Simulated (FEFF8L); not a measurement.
# EXAFS of BaZrO₃ at the Zr K edge at several temperatures

BaZrO₃ (space group Pm3̄m, No. 221); a = 4.191 Å. The EXAFS of the Zr atoms was computed with FEFF from the structure: scattering paths within 5 Å, amplitude factor 0.9. Left: the oscillations, weighted by k². Right: the size of their Fourier transform over k from 3 to 14.5 1/Å. The nearest neighbours are six O at 2.10 Å, eight Ba at 3.63 Å and six Zr at 4.19 Å.

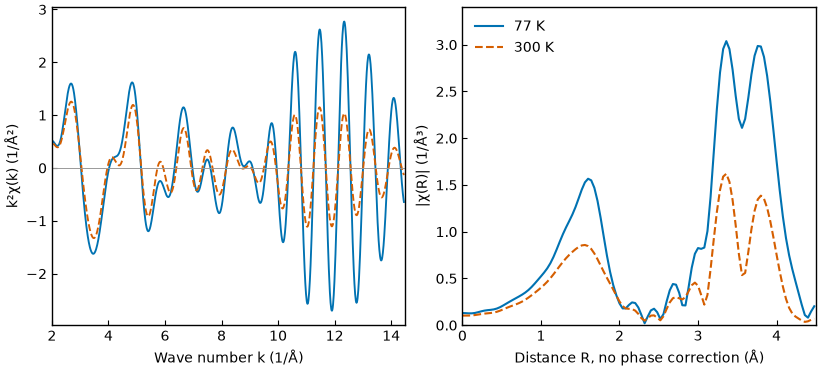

From 77 to 300 K the oscillations between 8 and 12 1/Å shrink to 45 % of their size, and the transform's peak at 3.36 Å, the highest at 77 K, to 53 %. The thermal motion of the atoms smears the distances, which damps the signal more the larger k is. Its size comes from a correlated Debye model with an assumed Debye temperature of 360 K, not from measured or computed vibrations. As all pairs share one Debye temperature, stiff bonds come out too soft and soft ones too stiff. The atoms keep the same mean places at all temperatures: expansion and changes of structure are left out.

Wall times of the underlying runs (FEFF8L, BaZrO3, core hole full), all on 1 thread of Arm Neoverse V2, shared host:

| run | wall time |
| --- | --- |
| EXAFS paths | 9.9 s |
| EXAFS from stored paths | 0.03 s |

Each time is that of one step. Some steps read the files of earlier runs, which need not all be listed here.
